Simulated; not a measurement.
# WSe2: P on a Se site, part 2 of 2

What does P on a Se site do to the electrons of WSe2? The defect is relaxed in a supercell and its densities are compared with the perfect crystal's.

DFT PBE, scalar-relativistic, plane waves, PAW. The steps go on from the part before.

## (4) The neutral defect

File input.yaml:

```yaml
crystal:
  lattice:
    - [9.87, 0.0, 0.0]
    - [-4.935, 8.547671, 0.0]
    - [0.0, 0.0, 12.97]
  atoms:
    - { symbol: W, position: [0.1113970358, 0.2223476947, 0.2507684486] }
    - { symbol: W, position: [0.1115424176, 0.5555578485, 0.250992676] }
    - { symbol: W, position: [0.1115443278, 0.8892844355, 0.2509905124] }
    - { symbol: W, position: [0.4444612196, 0.2222006161, 0.2509899635] }
    - { symbol: W, position: [0.444458729, 0.5555583037, 0.2509929361] }
    - { symbol: W, position: [0.4447297289, 0.8890146517, 0.2508875638] }
    - { symbol: W, position: [0.778189688, 0.2222002003, 0.2509919822] }
    - { symbol: W, position: [0.7780625422, 0.5556810683, 0.2508455084] }
    - { symbol: W, position: [0.7781864306, 0.8892866009, 0.2509916076] }
    - { symbol: W, position: [0.2205420393, 0.11318343, 0.7484312251], spin: 0.2 }
    - { symbol: W, position: [0.2205382484, 0.4406558651, 0.7484244852], spin: 0.2 }
    - { symbol: W, position: [0.2221921356, 0.7777344394, 0.7482994465] }
    - { symbol: W, position: [0.5559837548, 0.1115405754, 0.7483017137] }
    - { symbol: W, position: [0.556516864, 0.444897032, 0.7480920167] }
    - { symbol: W, position: [0.5559894173, 0.7777402751, 0.7482989057] }
    - { symbol: W, position: [0.8930781696, 0.1131770333, 0.7484280834], spin: 0.2 }
    - { symbol: W, position: [0.8888306906, 0.4449056504, 0.7480911394] }
    - { symbol: W, position: [0.888814471, 0.7772073591, 0.7480943573] }
    - { symbol: P, position: [0.1113842774, 0.222331356, 0.6282658146], spin: 0.2 }
    - { symbol: Se, position: [0.1115398541, 0.5541004044, 0.6191010871] }
    - { symbol: Se, position: [0.1115319273, 0.8907220998, 0.6191089357] }
    - { symbol: Se, position: [0.4429977372, 0.222188505, 0.6191013299] }
    - { symbol: Se, position: [0.4429995819, 0.5540970334, 0.6191080425] }
    - { symbol: Se, position: [0.4447262049, 0.8890116528, 0.6191424574] }
    - { symbol: Se, position: [0.7796252298, 0.2221821057, 0.6191104576] }
    - { symbol: Se, position: [0.7780549028, 0.5556696805, 0.6184296989] }
    - { symbol: Se, position: [0.7796217609, 0.8907271852, 0.6191050574] }
    - { symbol: Se, position: [0.2225877188, 0.111158082, 0.1211944614] }
    - { symbol: Se, position: [0.2225861174, 0.4447289726, 0.1211973052] }
    - { symbol: Se, position: [0.2224468851, 0.7778721778, 0.1213224778] }
    - { symbol: Se, position: [0.5558732117, 0.1112973775, 0.1213226045] }
    - { symbol: Se, position: [0.5557126789, 0.4445082313, 0.1213055151] }
    - { symbol: Se, position: [0.5558692795, 0.7778718194, 0.1213233857] }
    - { symbol: Se, position: [0.8890174543, 0.1111565091, 0.1211955793] }
    - { symbol: Se, position: [0.889237008, 0.4445062341, 0.1213064997] }
    - { symbol: Se, position: [0.8892367585, 0.7780308053, 0.1213061655] }
    - { symbol: Se, position: [0.1113909941, 0.222345685, 0.8809067685] }
    - { symbol: Se, position: [0.1107410682, 0.5553759181, 0.8775715783] }
    - { symbol: Se, position: [0.1107291638, 0.8886477623, 0.8775640946] }
    - { symbol: Se, position: [0.4450738464, 0.2229937631, 0.8775733959] }
    - { symbol: Se, position: [0.4450660668, 0.5553662671, 0.877569107] }
    - { symbol: Se, position: [0.4447280373, 0.8890026934, 0.877409522] }
    - { symbol: Se, position: [0.7783599746, 0.2229869791, 0.8775675172] }
    - { symbol: Se, position: [0.7780514954, 0.5556687057, 0.8779618139] }
    - { symbol: Se, position: [0.7783479899, 0.8886544214, 0.8775733422] }
    - { symbol: Se, position: [0.2220841253, 0.1116622163, 0.3807910383] }
    - { symbol: Se, position: [0.2220783707, 0.4437178516, 0.3807937507] }
    - { symbol: Se, position: [0.2225134917, 0.7779074327, 0.3804169584] }
    - { symbol: Se, position: [0.555839426, 0.1112303289, 0.3804165745] }
    - { symbol: Se, position: [0.5557429776, 0.4445198834, 0.3803177901] }
    - { symbol: Se, position: [0.5558360325, 0.7779088014, 0.380418035] }
    - { symbol: Se, position: [0.8900292659, 0.1116631463, 0.3807949584] }
    - { symbol: Se, position: [0.8892212574, 0.4445214322, 0.3803193426] }
    - { symbol: Se, position: [0.889223854, 0.7780009775, 0.3803169169] }
magnetization:
  spin_polarized: true
basis:
  ecutwfc: 420
  fft_grid_basis: typed
kpoints:
  mp_grid: { grid: [3, 3, 1] }
hamiltonian:
  xc: pbe
  pseudopotentials: { kind: paw }
scf:
  occupations: { method: gaussian, width: 0.05 }
output:
  forces: true
  stress: false
  eigenvalues: true
  bader: true
  write_density: true
  volumetric_format: npy
  populations: true
```

Launch:

```console
$ dft run input.yaml --threads 8 --pin off --max-ram 16384MiB --backend cpu --events-out ev --progress --plain --runs-dir out
```

The log of the run:

```text
[... 124 lines left out ...]
--- Band table (eV; the first three rows and the last of 8) ---
[... 4 lines left out ...]
--- Löwdin populations: 54 sites ---
  site symbol       q [e]    m [muB]
     0      W     13.6108     0.0000
     1      W     13.6109     0.0000
     2      W     13.6109     0.0000
     3      W     13.6109     0.0000
     4      W     13.6109     0.0000
     5      W     13.6105     0.0000
     6      W     13.6109     0.0000
     7      W     13.6113     0.0000
     8      W     13.6109     0.0000
     9      W     13.6158     0.0000
    10      W     13.6158     0.0000
    11      W     13.6102     0.0000
    12      W     13.6102     0.0000
    13      W     13.6030     0.0000
    14      W     13.6102     0.0000
    15      W     13.6158     0.0000
    16      W     13.6030     0.0000
    17      W     13.6030     0.0000
    18      P      5.2281     0.0000
    19     Se     16.0880     0.0000
    20     Se     16.0880     0.0000
    21     Se     16.0881     0.0000
    22     Se     16.0881     0.0000
    23     Se     16.0930     0.0000
    24     Se     16.0880     0.0000
    25     Se     16.0911     0.0000
    26     Se     16.0880     0.0000
    27     Se     16.0852    -0.0000
    28     Se     16.0852    -0.0000
    29     Se     16.0863    -0.0000
    30     Se     16.0863    -0.0000
    31     Se     16.0861    -0.0000
    32     Se     16.0863    -0.0000
    33     Se     16.0852    -0.0000
    34     Se     16.0861    -0.0000
    35     Se     16.0861    -0.0000
    36     Se     16.0944    -0.0000
    37     Se     16.1045    -0.0000
    38     Se     16.1045    -0.0000
    39     Se     16.1045    -0.0000
    40     Se     16.1045    -0.0000
    41     Se     16.0915    -0.0000
    42     Se     16.1045    -0.0000
    43     Se     16.0895    -0.0000
    44     Se     16.1045    -0.0000
    45     Se     16.0705     0.0000
    46     Se     16.0705     0.0000
    47     Se     16.0844     0.0000
    48     Se     16.0844     0.0000
    49     Se     16.0822     0.0000
    50     Se     16.0844     0.0000
    51     Se     16.0705     0.0000
    52     Se     16.0822     0.0000
    53     Se     16.0822     0.0000
  spilling = 0.004514 (of n_electrons = 817.000000)
--- Bader charges: 54 sites ---
  site symbol  charge [e]  shift [e]    m [muB]
     0      W      1.0835     0.0024     0.0000
     1      W      1.0836     0.0023     0.0000
     2      W      1.0836     0.0023     0.0000
     3      W      1.0836     0.0023     0.0000
     4      W      1.0836     0.0023     0.0000
     5      W      1.0849     0.0024     0.0000
     6      W      1.0836     0.0023     0.0000
     7      W      1.0842     0.0024     0.0000
     8      W      1.0836     0.0023     0.0000
     9      W      1.0709     0.0025     0.0000
    10      W      1.0709     0.0025     0.0000
    11      W      1.0832     0.0024     0.0000
    12      W      1.0832     0.0024     0.0000
    13      W      1.0926     0.0024     0.0000
    14      W      1.0832     0.0024     0.0000
    15      W      1.0709     0.0025     0.0000
    16      W      1.0926     0.0024     0.0000
    17      W      1.0926     0.0024     0.0000
    18      P     -0.6004     0.0018     0.0000
    19     Se     -0.5429     0.0012     0.0000
    20     Se     -0.5429     0.0012     0.0000
    21     Se     -0.5429     0.0012     0.0000
    22     Se     -0.5429     0.0012     0.0000
    23     Se     -0.5480     0.0012     0.0000
    24     Se     -0.5429     0.0012     0.0000
    25     Se     -0.5443     0.0012     0.0000
    26     Se     -0.5429     0.0012     0.0000
    27     Se     -0.5357     0.0012     0.0000
    28     Se     -0.5357     0.0012     0.0000
    29     Se     -0.5362     0.0012     0.0000
    30     Se     -0.5362     0.0012     0.0000
    31     Se     -0.5356     0.0012     0.0000
    32     Se     -0.5362     0.0012     0.0000
    33     Se     -0.5357     0.0012     0.0000
    34     Se     -0.5356     0.0012     0.0000
    35     Se     -0.5356     0.0012     0.0000
    36     Se     -0.5418     0.0012     0.0000
    37     Se     -0.5519     0.0012     0.0000
    38     Se     -0.5518     0.0012     0.0000
    39     Se     -0.5519     0.0012     0.0000
    40     Se     -0.5519     0.0012     0.0000
    41     Se     -0.5446     0.0012     0.0000
    42     Se     -0.5518     0.0012     0.0000
    43     Se     -0.5406     0.0012     0.0000
    44     Se     -0.5518     0.0012     0.0000
    45     Se     -0.5240     0.0012     0.0000
    46     Se     -0.5240     0.0012     0.0000
    47     Se     -0.5359     0.0012     0.0000
    48     Se     -0.5359     0.0012     0.0000
    49     Se     -0.5348     0.0012     0.0000
    50     Se     -0.5359     0.0012     0.0000
    51     Se     -0.5240     0.0012     0.0000
    52     Se     -0.5348     0.0012     0.0000
    53     Se     -0.5349     0.0012     0.0000
  estimated error of the sums over rays = 8.6e-4 e
```

Run time: 12 min. Hardware: 8 threads of Arm Neoverse N1, shared host; peak memory 9.9 GiB.

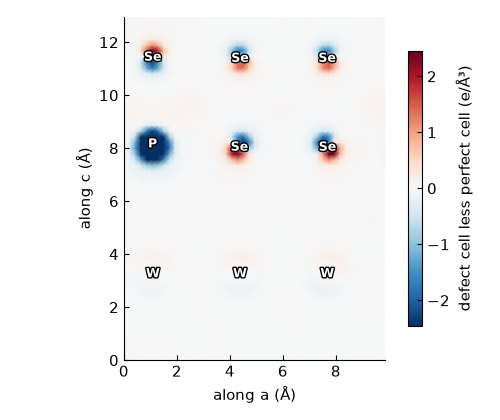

Density of the defect cell less that of the perfect one in a lattice plane of the grid's cell (edges 9.87 and 12.97 Å, at 0.222 of the third edge), which holds W and P and Se; moved atoms show as pairs of gain and loss.

## (5) Energy-resolved densities of the defect cell

input.yaml: that of step 4 with these lines changed.

```diff
@@ -15,4 +15,4 @@
     - { symbol: W, position: [0.7781864306, 0.8892866009, 0.2509916076] }
-    - { symbol: W, position: [0.2205420393, 0.11318343, 0.7484312251], spin: 0.2 }
-    - { symbol: W, position: [0.2205382484, 0.4406558651, 0.7484244852], spin: 0.2 }
+    - { symbol: W, position: [0.2205420393, 0.11318343, 0.7484312251] }
+    - { symbol: W, position: [0.2205382484, 0.4406558651, 0.7484244852] }
     - { symbol: W, position: [0.2221921356, 0.7777344394, 0.7482994465] }
@@ -21,6 +21,6 @@
     - { symbol: W, position: [0.5559894173, 0.7777402751, 0.7482989057] }
-    - { symbol: W, position: [0.8930781696, 0.1131770333, 0.7484280834], spin: 0.2 }
+    - { symbol: W, position: [0.8930781696, 0.1131770333, 0.7484280834] }
     - { symbol: W, position: [0.8888306906, 0.4449056504, 0.7480911394] }
     - { symbol: W, position: [0.888814471, 0.7772073591, 0.7480943573] }
-    - { symbol: P, position: [0.1113842774, 0.222331356, 0.6282658146], spin: 0.2 }
+    - { symbol: P, position: [0.1113842774, 0.222331356, 0.6282658146] }
     - { symbol: Se, position: [0.1115398541, 0.5541004044, 0.6191010871] }
@@ -72,2 +72,3 @@
   occupations: { method: gaussian, width: 0.05 }
+  n_extra_bands: 20
 output:
@@ -76,5 +77,20 @@
   eigenvalues: true
-  bader: true
-  write_density: true
+  bader: false
+  write_density: false
   volumetric_format: npy
   populations: true
+  band_densities:
+    - { e_range: [-0.25, 0.25] }
+    - { e_range: [-1.2, 0.0] }
+    - { e_range: [0.0, 1.2] }
+  dos:
+    e_range: [-30, 8]
+    de: 0.02
+    method: { smearing: { sigma: 0.03, scheme: gaussian } }
+    projected: { site_lists: { P: [P], Se: [Se], W: [W] } }
+checkpoint:
+  read: start.run
+  write: ck
+  compress: false
+  write_wavefunctions: false
+  write_every: 100000
```

Launch:

```console
$ dft run input.yaml --threads 8 --pin off --max-ram 16384MiB --backend cpu --events-out ev --progress --plain --runs-dir out
```

The log of the run (excerpt; [...] marks lines left out):

```text
Warning: the atoms were moved onto the symmetric positions of the space group found under crystal.symmetry.tolerance 1.0e-5 (fractional; no operation is sought that the atoms, as they stand in a round, miss by more than twice it, and no atom is moved by as much as it), and the run uses [...]
Warning: at least one further symmetry operation maps every atom of the structure, as the run holds it, onto an atom to within 2.10e-5 (fractional), and is not used: no operation is sought that the atoms, as the run holds them, miss by more than 2.00e-5, twice crystal.symmetry.tolerance [...]
Warning: 2 further operations each map every atom onto an atom to within the bar at which the run's group was sought, crystal.symmetry.tolerance = 1.0e-5 (fractional) or twice it, and were not used: together with those that the run uses (2 unitary) they do not form a group (the best of [...]
Warning: checkpoint.read: spin seed differs: saved f64abe181d30…, current fabeab18c3a5…; the loaded state replaces the seed-built initial guess (but the starting_ns of a DFT+U solve that opens without the state's occupation matrices), so the run may converge into the producing seed's [...]
Warning: RAYON_NUM_THREADS=8 ignored (pool sized by the plan → 8); use --threads N
scf.n_extra_bands = 20 over 409 filled bands (N_el = 817.0): the run solves 429 bands
[...]
[... 1 set-up line as earlier in the session ...]
[...]
    19     Se     16.0880     0.0000
    20     Se     16.0880     0.0000
    21     Se     16.0881     0.0000
    22     Se     16.0881     0.0000
    23     Se     16.0930     0.0000
    24     Se     16.0880     0.0000
    25     Se     16.0911     0.0000
    26     Se     16.0880     0.0000
    27     Se     16.0852    -0.0000
    28     Se     16.0852    -0.0000
    29     Se     16.0863    -0.0000
    30     Se     16.0863    -0.0000
    31     Se     16.0861    -0.0000
    32     Se     16.0863    -0.0000
    33     Se     16.0852    -0.0000
    34     Se     16.0861    -0.0000
    35     Se     16.0861    -0.0000
    36     Se     16.0944    -0.0000
    37     Se     16.1045    -0.0000
    38     Se     16.1045    -0.0000
    39     Se     16.1045    -0.0000
    40     Se     16.1045    -0.0000
    41     Se     16.0915    -0.0000
    42     Se     16.1045    -0.0000
    43     Se     16.0895    -0.0000
    44     Se     16.1045    -0.0000
    45     Se     16.0705     0.0000
    46     Se     16.0705     0.0000
    47     Se     16.0844     0.0000
    48     Se     16.0844     0.0000
    49     Se     16.0822     0.0000
    50     Se     16.0844     0.0000
    51     Se     16.0705     0.0000
    52     Se     16.0822     0.0000
    53     Se     16.0822     0.0000
  spilling = 0.004514 (of n_electrons = 817.000000)
--- Band densities, each state counted as filled ---
  window                                       electrons  max residual (eV)  cut levels
  e_range: [-0.25, 0.25]             1.222222 + 1.222222             2.6e-6           0
  e_range: [-1.2, 0]               18.777778 + 18.777778             3.1e-6           0
  e_range: [0, 1.2]                  0.333333 + 0.333333             2.6e-6           0
```

Wall time 31 min (8 threads of Arm Neoverse N1, shared host); peak memory 14 GiB.

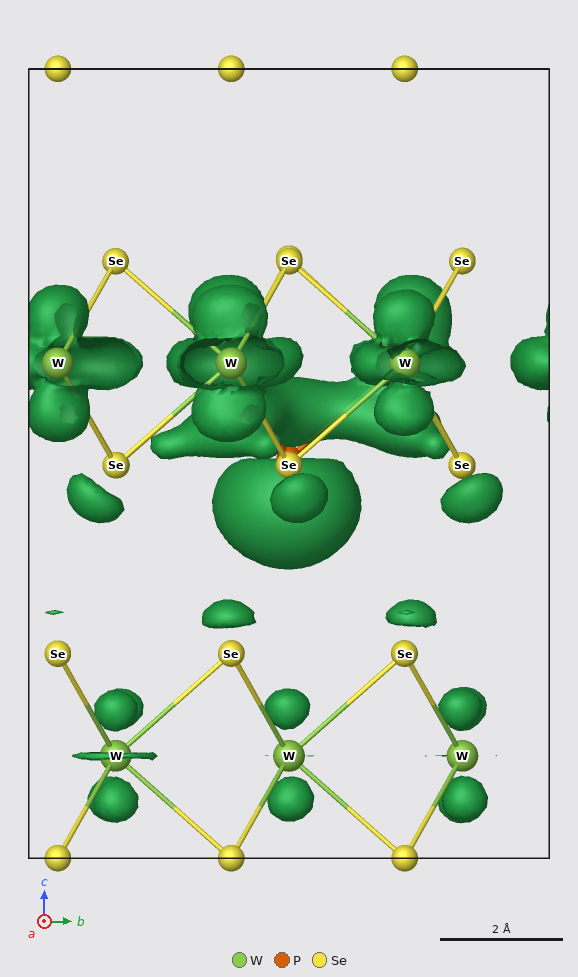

Density of the Kohn–Sham states between −0.25 and +0.25 eV from the Fermi level, scaled to one electron: green surface at 0.004 1/Å³, in the supercell (defect at the centre) seen along the a axis.

> Describe this state.

The state is partly localised: about 30 % lies on the atoms within 3.2 Å of the site, which are under 10 % of all atoms; the largest shares are on the P atom at the site (15 %). Its character is W 5d (60 %), Se 4p (20 %) and P 3p (15 %). The perfect supercell's gap is 1.1 eV at this level.

## (6) The defect with charge -1

input.yaml: that of step 5 with these lines changed.

```diff
@@ -15,4 +15,4 @@
     - { symbol: W, position: [0.7781864306, 0.8892866009, 0.2509916076] }
-    - { symbol: W, position: [0.2205420393, 0.11318343, 0.7484312251] }
-    - { symbol: W, position: [0.2205382484, 0.4406558651, 0.7484244852] }
+    - { symbol: W, position: [0.2205420393, 0.11318343, 0.7484312251], spin: 0.2 }
+    - { symbol: W, position: [0.2205382484, 0.4406558651, 0.7484244852], spin: 0.2 }
     - { symbol: W, position: [0.2221921356, 0.7777344394, 0.7482994465] }
@@ -21,6 +21,6 @@
     - { symbol: W, position: [0.5559894173, 0.7777402751, 0.7482989057] }
-    - { symbol: W, position: [0.8930781696, 0.1131770333, 0.7484280834] }
+    - { symbol: W, position: [0.8930781696, 0.1131770333, 0.7484280834], spin: 0.2 }
     - { symbol: W, position: [0.8888306906, 0.4449056504, 0.7480911394] }
     - { symbol: W, position: [0.888814471, 0.7772073591, 0.7480943573] }
-    - { symbol: P, position: [0.1113842774, 0.222331356, 0.6282658146] }
+    - { symbol: P, position: [0.1113842774, 0.222331356, 0.6282658146], spin: 0.2 }
     - { symbol: Se, position: [0.1115398541, 0.5541004044, 0.6191010871] }
@@ -62,2 +62,3 @@
   spin_polarized: true
+total_charge: -1
 basis:
@@ -72,3 +73,2 @@
   occupations: { method: gaussian, width: 0.05 }
-  n_extra_bands: 20
 output:
@@ -77,20 +77,5 @@
   eigenvalues: true
-  bader: false
-  write_density: false
+  bader: true
+  write_density: true
   volumetric_format: npy
   populations: true
-  band_densities:
-    - { e_range: [-0.25, 0.25] }
-    - { e_range: [-1.2, 0.0] }
-    - { e_range: [0.0, 1.2] }
-  dos:
-    e_range: [-30, 8]
-    de: 0.02
-    method: { smearing: { sigma: 0.03, scheme: gaussian } }
-    projected: { site_lists: { P: [P], Se: [Se], W: [W] } }
-checkpoint:
-  read: start.run
-  write: ck
-  compress: false
-  write_wavefunctions: false
-  write_every: 100000
```

Launch:

```console
$ dft run input.yaml --threads 8 --pin off --max-ram 16384MiB --backend cpu --events-out ev --progress --plain --runs-dir out
```

The log of the run (excerpt; [...] marks lines left out):

```text
Warning: the atoms were moved onto the symmetric positions of the space group found under crystal.symmetry.tolerance 1.0e-5 (fractional; no operation is sought that the atoms, as they stand in a round, miss by more than twice it, and no atom is moved by as much as it), and the run uses [...]
Warning: at least one further symmetry operation maps every atom of the structure, as the run holds it, onto an atom to within 2.10e-5 (fractional), and is not used: no operation is sought that the atoms, as the run holds them, miss by more than 2.00e-5, twice crystal.symmetry.tolerance [...]
Warning: 2 further operations each map every atom onto an atom to within the bar at which the run's group was sought, crystal.symmetry.tolerance = 1.0e-5 (fractional) or twice it, and were not used: together with those that the run uses (2 unitary) they do not form a group (the best of [...]
Warning: RAYON_NUM_THREADS=8 ignored (pool sized by the plan → 8); use --threads N
[...]
[... 5 set-up lines as earlier in the session ...]
[...]
Crystal: 54 atoms, lattice volume = 1094.221 Å³
[...]
WARN: the starting moments were not kept: the SCF closed with an absolute magnetisation of 4.6e-6 μB, where they sum to 0.8 μB in size (4 sites). That is at most 0.1 of that sum. Measured as dr2_m measures the in/out step, that magnetisation stands 3.1e-13 eV from none, at or under the [...]
    18      P     -0.6391     0.0017     0.0000
    19     Se     -0.5653     0.0012     0.0000
    20     Se     -0.5653     0.0012     0.0000
    21     Se     -0.5654     0.0012     0.0000
    22     Se     -0.5654     0.0012     0.0000
    23     Se     -0.5689     0.0012     0.0000
    24     Se     -0.5653     0.0012     0.0000
    25     Se     -0.5661     0.0012     0.0000
    26     Se     -0.5653     0.0012     0.0000
    27     Se     -0.5465     0.0012     0.0000
    28     Se     -0.5465     0.0012     0.0000
    29     Se     -0.5466     0.0012     0.0000
    30     Se     -0.5466     0.0012     0.0000
    31     Se     -0.5462     0.0012     0.0000
    32     Se     -0.5466     0.0012     0.0000
    33     Se     -0.5464     0.0012     0.0000
    34     Se     -0.5461     0.0012     0.0000
    35     Se     -0.5461     0.0012     0.0000
    36     Se     -0.5669     0.0012     0.0000
    37     Se     -0.5743     0.0012     0.0000
    38     Se     -0.5743     0.0012     0.0000
    39     Se     -0.5742     0.0012     0.0000
    40     Se     -0.5743     0.0012     0.0000
    41     Se     -0.5673     0.0012     0.0000
    42     Se     -0.5743     0.0012     0.0000
    43     Se     -0.5619     0.0012     0.0000
    44     Se     -0.5743     0.0012     0.0000
    45     Se     -0.5306     0.0012     0.0000
    46     Se     -0.5306     0.0012     0.0000
    47     Se     -0.5457     0.0012     0.0000
    48     Se     -0.5457     0.0012     0.0000
    49     Se     -0.5444     0.0012     0.0000
    50     Se     -0.5457     0.0012     0.0000
    51     Se     -0.5306     0.0012     0.0000
    52     Se     -0.5444     0.0012     0.0000
    53     Se     -0.5444     0.0012     0.0000
  estimated error of the sums over rays = 8.2e-4 e
```

Wall time 10 min (8 threads of Arm Neoverse N1, shared host); peak memory 9.9 GiB.

## (7) Summary of results

The summary covers parts 1 to 2.

| quantity | value |
| --- | --- |
| gap of the perfect supercell on its mesh | 1.07 eV |
| neutral defect | moment 0.00 μB, largest force 0.04 eV/Å |
| charge -1 | moment 0.00 μB, largest force 0.43 eV/Å |

The state is partly localised: about 30 % lies on the atoms within 3.2 Å of the site, which are under 10 % of all atoms; the largest shares are on the P atom at the site (15 %). Its character is W 5d (60 %), Se 4p (20 %) and P 3p (15 %). In a cell this small the defect feels its images, so levels broaden into bands. A semilocal functional narrows the host's gap and tends to spread defect states. Spin-orbit coupling is left out, which matters for the bands of W.
